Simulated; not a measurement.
Cs$_{2}$GaHgF$_{6}$

Space group Fm-3m. It comes out metallic: the primitive cell's electron count is odd and spin wasn't tried, so the real compound may order its spins or charges. The cell comes from a database of computed structures, not from a measurement.

```cif
data_structure
_symmetry_space_group_name_H-M 'P 1'
_symmetry_Int_Tables_number 1
_cell_length_a 9.1940
_cell_length_b 9.1940
_cell_length_c 9.1940
_cell_angle_alpha 90.000
_cell_angle_beta 90.000
_cell_angle_gamma 90.000
_cell_volume 777.16
loop_
_atom_site_label
_atom_site_type_symbol
_atom_site_fract_x
_atom_site_fract_y
_atom_site_fract_z
_atom_site_occupancy
Cs1 Cs 0.75000 0.25000 0.25000 1
Cs2 Cs 0.25000 0.75000 0.25000 1
Cs3 Cs 0.25000 0.25000 0.75000 1
Cs4 Cs 0.75000 0.75000 0.75000 1
Cs5 Cs 0.25000 0.25000 0.25000 1
Cs6 Cs 0.75000 0.75000 0.25000 1
Cs7 Cs 0.75000 0.25000 0.75000 1
Cs8 Cs 0.25000 0.75000 0.75000 1
Ga1 Ga 0.00000 0.00000 0.00000 1
Ga2 Ga 0.50000 0.50000 0.00000 1
Ga3 Ga 0.50000 0.00000 0.50000 1
Ga4 Ga 0.00000 0.50000 0.50000 1
Hg1 Hg 0.50000 0.00000 0.00000 1
Hg2 Hg 0.00000 0.50000 0.00000 1
Hg3 Hg 0.00000 0.00000 0.50000 1
Hg4 Hg 0.50000 0.50000 0.50000 1
F1 F 0.21170 0.00000 0.00000 1
F2 F 0.71170 0.50000 0.00000 1
F3 F 0.71170 0.00000 0.50000 1
F4 F 0.21170 0.50000 0.50000 1
F5 F 0.00000 0.00000 0.21170 1
F6 F 0.50000 0.50000 0.21170 1
F7 F 0.50000 0.00000 0.71170 1
F8 F 0.00000 0.50000 0.71170 1
F9 F 0.78830 0.00000 0.00000 1
F10 F 0.28830 0.50000 0.00000 1
F11 F 0.28830 0.00000 0.50000 1
F12 F 0.78830 0.50000 0.50000 1
F13 F 0.00000 0.21170 0.00000 1
F14 F 0.50000 0.71170 0.00000 1
F15 F 0.50000 0.21170 0.50000 1
F16 F 0.00000 0.71170 0.50000 1
F17 F 0.50000 0.28830 0.00000 1
F18 F 0.00000 0.78830 0.00000 1
F19 F 0.00000 0.28830 0.50000 1
F20 F 0.50000 0.78830 0.50000 1
F21 F 0.50000 0.00000 0.28830 1
F22 F 0.00000 0.50000 0.28830 1
F23 F 0.00000 0.00000 0.78830 1
F24 F 0.50000 0.50000 0.78830 1
```

These are results of DFT PBE, scalar-relativistic, plane waves, PAW, not measurements.

### What will a map of ρ − Σ ρ(atoms) show?

F–Ga (1.95 Å): Δρ is +0.03 e/Å³ at the midpoint (close to a masked core, so read it with care). Cs–F (3.27 Å): Δρ is −0.007 e/Å³ at the midpoint, so little or no bond charge builds up halfway. Over the whole cell, outside the masked cores, the largest gain, 0.16 e/Å³, lies 0.7 Å from a fluorine nucleus and 1.3 Å from a gallium one, and the largest loss lies at the edge of the masked core of Ga. In all about 0.22 e an atom is rearranged against the free atoms. Bader charges: Cs +0.91, Ga +2.06, Hg +0.72 and F −0.77 e.

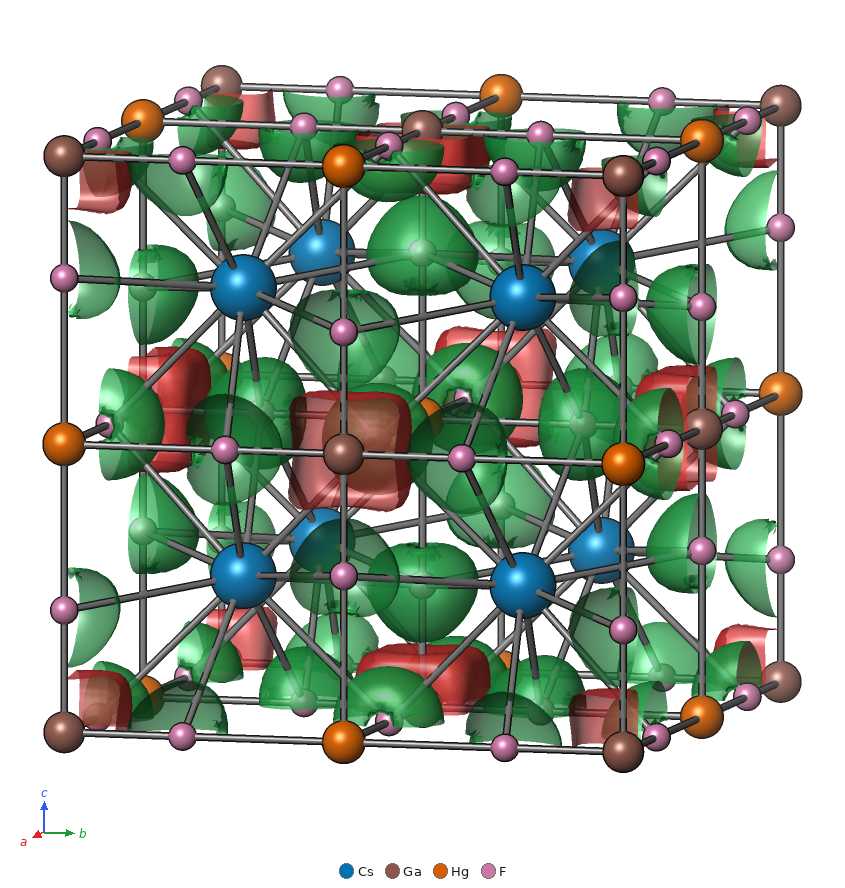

Computed deformation density: green surfaces at +0.05 and red ones at −0.05 e/Å³, in the conventional cell seen slightly off an axis (the regions close to the nuclei are left out).

Cores are masked to 1.0 Å (Cs), 0.8 Å (Ga), 0.9 Å (Hg) and 0.6 Å (F).

In a PAW calculation such maps are meaningful between the atoms, not at the nuclei.

Run time: 51 s on 2 threads of Arm Neoverse N1 (shared host), peak memory 0.57 GiB.
